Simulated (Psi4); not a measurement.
# B3LYP/def2-TZVP run of S2O (SMILES O=S=S)

What is the energy change on altering one bond length of S2O at B3LYP/def2-TZVP? 

The calculation is run with Psi4 1.11.

**What was measured.**

From NIST CCCBDB, for the gas: dipole moment 1.47 D.

The runs below are set against these values where they give the same quantity.

## (1) The system as given

The species is S2O (3 atoms), meant as a singlet with charge 0. As SMILES, `O=S=S`. The coordinates come from a PBE0-D4/def2-TZVP relaxation.

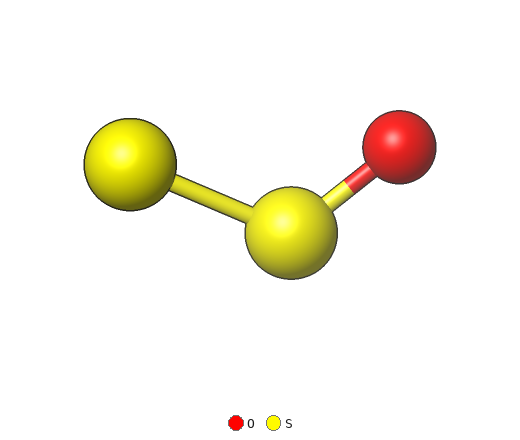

The structure, seen from a chosen angle (oxygen red, sulfur yellow).

## (2) The energy at B3LYP/def2-TZVP

Contents of job.json:

```json
{
  "schema_name": "qcschema_input",
  "schema_version": 1,
  "molecule": {
    "schema_name": "qcschema_molecule",
    "schema_version": 2,
    "symbols": ["O", "S", "S"],
    "geometry": [0.85345701, 2.27526805, 0.93195623, 0.99989189, -0.38835762, 0.28145581, -1.85333, -1.88691043, -1.21341204],
    "molecular_charge": 0,
    "molecular_multiplicity": 1,
    "fix_symmetry": "c1"
  },
  "driver": "energy",
  "model": {
    "method": "b3lyp",
    "basis": "def2-TZVP"
  },
  "keywords": {
    "puream": true,
    "e_convergence": 1e-09,
    "d_convergence": 1e-08,
    "scf_type": "pk",
    "dft_radial_points": 99,
    "dft_spherical_points": 590
  }
}
```

Run with:

```console
$ psi4 --qcschema job.json -n 1 --memory 1600MB
```

stdout:

```text
[...]
  Running in c1 symmetry.
[...]
  Nuclear repulsion =  142.341724245657048
[...]
  Multiplicity = 1
[...]
  Nalpha       = 20
  Nbeta        = 20
[...]
    Number of basis functions: 105
[...]
   @RKS iter   1:  -871.48847625039150    1.37103e-01   7.42052e-03 DIIS/ADIIS
[...]
   @RKS iter  12:  -871.67765878092450   -7.05995e-11   4.20755e-09 DIIS
[...]
    Orbital Energies [Eh]
    ---------------------
    Doubly Occupied:
       1A    -89.010151     2A    -88.890456     3A    -19.173350
       4A     -8.072357     5A     -7.968327     6A     -6.034773
       7A     -6.033584     8A     -6.029135     9A     -5.929794
      10A     -5.929191    11A     -5.922793    12A     -1.095461
      13A     -0.826118    14A     -0.609436    15A     -0.468391
      16A     -0.460538    17A     -0.459696    18A     -0.321351
      19A     -0.315539    20A     -0.289385
[...]
  @RKS Final Energy:  -871.67765878092450
   => Energetics <=
    Nuclear Repulsion Energy =            142.3417242456570477
    One-Electron Energy =               -1485.9172140035275334
    Two-Electron Energy =                 520.2685999695402188
    DFT Exchange-Correlation Energy =     -48.3707689925943001
    Empirical Dispersion Energy =           0.0000000000000000
    VV10 Nonlocal Energy =                  0.0000000000000000
    Total Energy =                       -871.6776587809245029
[...]
 Multipole Moments:
 ------------------------------------------------------------------------------------
     Multipole            Electronic (a.u.)      Nuclear  (a.u.)        Total (a.u.)
 ------------------------------------------------------------------------------------
 L = 1.  Multiply by 2.5417464519 to convert [e a0] to [Debye]
 Dipole X            :          0.1199667           -0.0060304            0.1139364
 Dipole Y            :         -0.5826124           -0.0124971           -0.5951095
 Dipole Z            :         -0.0000000            0.0000000           -0.0000000
 Magnitude           :                                                    0.6059182
[...]
```

The result, in JSON:

```text
{
 "driver": "energy",
 "model": {
  "method": "b3lyp",
  "basis": "def2-TZVP"
 },
 "success": true,
 "return_result": -871.6776587809245,
 "properties": {
  "calcinfo_nbasis": 105,
  "calcinfo_nmo": 105,
  "calcinfo_nalpha": 20,
  "calcinfo_nbeta": 20,
  "calcinfo_natom": 3,
  "nuclear_repulsion_energy": 142.34172424565705,
  "return_energy": -871.6776587809245,
  "scf_one_electron_energy": -1485.9172140035275,
  "scf_two_electron_energy": 520.2685999695402,
  "scf_xc_energy": -48.3707689925943,
  "scf_dipole_moment": [0.1139363808458107, -0.5951095227025132, -1.102689424999703e-14],
  "scf_total_energy": -871.6776587809245,
  "scf_iterations": 12
 }
}
```

Wall time 7.5 s (1 thread of Intel Xeon 6975P-C (Granite Rapids), shared host); peak memory 0.65 GiB.

## (3) The distorted shape, same level

Contents of os2.xyz:

```xyz
3
OS2
O      0.412887     1.908753     0.665277
S      0.529120    -0.205510     0.148940
S     -0.980740    -0.998510    -0.642110
```

Contents of job.py:

```python
import psi4

psi4.set_memory(1600000000)
psi4.set_num_threads(1)
psi4.set_output_file('psi4.out', False)

with open('os2.xyz') as f:
    atoms = ''.join(f.readlines()[2:])
m = psi4.geometry('0 1\n' + atoms + 'symmetry c1')

options = {'basis': 'def2-TZVP', 'reference': 'rks', 'puream': True, 'e_convergence': 1e-09, 'd_convergence': 1e-08, 'scf_type': 'pk', 'dft_radial_points': 99, 'dft_spherical_points': 590}
psi4.set_options(options)

energy_value, wavefunction = psi4.energy("b3lyp", return_wfn=True)
psi4.oeprop(wavefunction, "MULLIKEN_CHARGES", "DIPOLE", "WIBERG_LOWDIN_INDICES", title="B3LYP")
print('E =', round(energy_value, 9))
```

Run with:

```console
$ python job.py
```

psi4.out:

```text
[...]
  Running in c1 symmetry.
[...]
  Nuclear repulsion =  122.606837766228438
[...]
  Multiplicity = 1
[...]
  Nalpha       = 20
  Nbeta        = 20
[...]
    Number of basis functions: 105
[...]
   @RKS iter   1:  -870.86158076213007    1.19299e-01   1.08430e-02 ADIIS/DIIS
[...]
   @RKS iter  16:  -871.53252396586402   -3.09228e-11   9.88145e-09 DIIS
[...]
    Orbital Energies [Eh]
    ---------------------
    Doubly Occupied:
       1A    -89.008862     2A    -88.943598     3A    -19.164825
       4A     -8.073439     5A     -8.018468     6A     -6.034231
       7A     -6.034009     8A     -6.031480     9A     -5.980002
      10A     -5.979080    11A     -5.973671    12A     -0.898209
      13A     -0.858181    14A     -0.650930    15A     -0.441785
      16A     -0.410869    17A     -0.408524    18A     -0.295306
      19A     -0.283078    20A     -0.282540
[...]
  @RKS Final Energy:  -871.53252396586402
   => Energetics <=
    Nuclear Repulsion Energy =            122.6068377662284377
    One-Electron Energy =               -1446.4326527320931746
    Two-Electron Energy =                 500.4549581458899752
    DFT Exchange-Correlation Energy =     -48.1616671458893109
    Empirical Dispersion Energy =           0.0000000000000000
    VV10 Nonlocal Energy =                  0.0000000000000000
    Total Energy =                       -871.5325239658640157
[...]
 Multipole Moments:
 ------------------------------------------------------------------------------------
     Multipole            Electronic (a.u.)      Nuclear  (a.u.)        Total (a.u.)
 ------------------------------------------------------------------------------------
 L = 1.  Multiply by 2.5417464519 to convert [e a0] to [Debye]
 Dipole X            :         -0.3202525           -0.0062024           -0.3264549
 Dipole Y            :         -1.5280557           -0.0173736           -1.5454293
 Dipole Z            :         -0.0000000            0.0000000           -0.0000000
 Magnitude           :                                                    1.5795330
[...]
  Mulliken Charges: (a.u.)
   Center  Symbol    Alpha    Beta     Spin     Total
       1     O     4.19427  4.19427  0.00000 -0.38854
       2     S     7.83199  7.83199  0.00000  0.33601
       3     S     7.97374  7.97374  0.00000  0.05253
   Total alpha = 20.00000, Total beta = 20.00000, Total charge =  0.00000
  Wiberg Bond Indices using Orthogonal Lowdin Orbitals:
[...]
```

Standard output:

```text
E = -871.532523966
```

Wall time 8.4 s (1 thread of Intel Xeon 6975P-C (Granite Rapids), shared host); peak memory 0.64 GiB.

## (4) Results

At B3LYP/def2-TZVP:

```
                                                         quantity          value
                                        first shape: total energy  -871.67766 Eh
                                       first shape: dipole moment         1.54 D
                                         first shape: HOMO energy       -7.87 eV
                                         first shape: LUMO energy       -4.09 eV
                                       first shape: HOMO–LUMO gap        3.78 eV
                                    distorted shape: total energy  -871.53252 Eh
                                   distorted shape: dipole moment         4.01 D
                                     distorted shape: HOMO energy       -7.69 eV
                                     distorted shape: LUMO energy       -5.55 eV
                                   distorted shape: HOMO–LUMO gap        2.14 eV
energy change with the O1–S2 bond stretched from 1.453 to 2.180 Å       3.949 eV
```

What this shows: With the O1–S2 bond stretched from 1.453 to 2.180 Å the energy rises by 3.95 eV (381 kJ/mol). The first shape isn't relaxed at this level, so the change isn't measured from a minimum. A restricted reference can't describe the breaking bond well at this length. Experiment gives 1.47 D for the dipole moment (NIST CCCBDB), so the computed value is 0.07 D (5 %) too high. Mulliken charges (distorted shape) run from -0.39 on O1 to +0.34 on S2.
